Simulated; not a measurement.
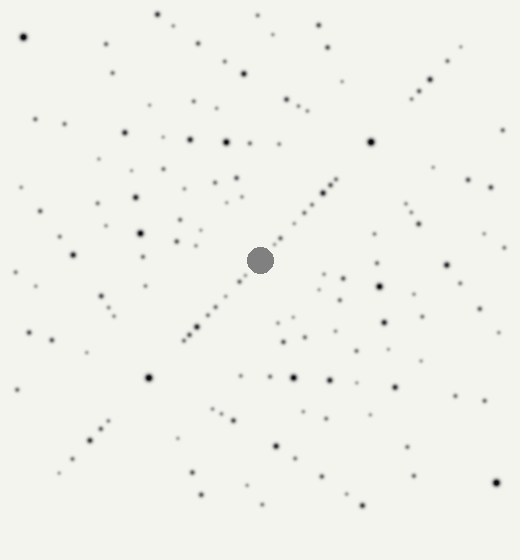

Simulated back-reflection Laue pattern (white X-rays, 0.45 to 2.2 Å, flat plate covering ±45° about the beam, kinematic intensities, seen from the source).

Q: What symmetry does the pattern show?

A: 2mm: a twofold axis with two mirror lines.

The crystal is Th₂Si₃Rh, space group Imm2 (No. 44), a = 4.086 Å, b = 4.251 Å, c = 14.285 Å. Structure: the geometry relaxed at fixed volume with the program, DFT PBE, scalar-relativistic, plane waves, PAW.

The direction [100] points towards the source.

Run time: the PBE fixed-volume relaxation behind this (6 atoms in its input) took 25 s (wall time) on 8 threads of Arm Neoverse V1. The host was shared, and the program was a development build.
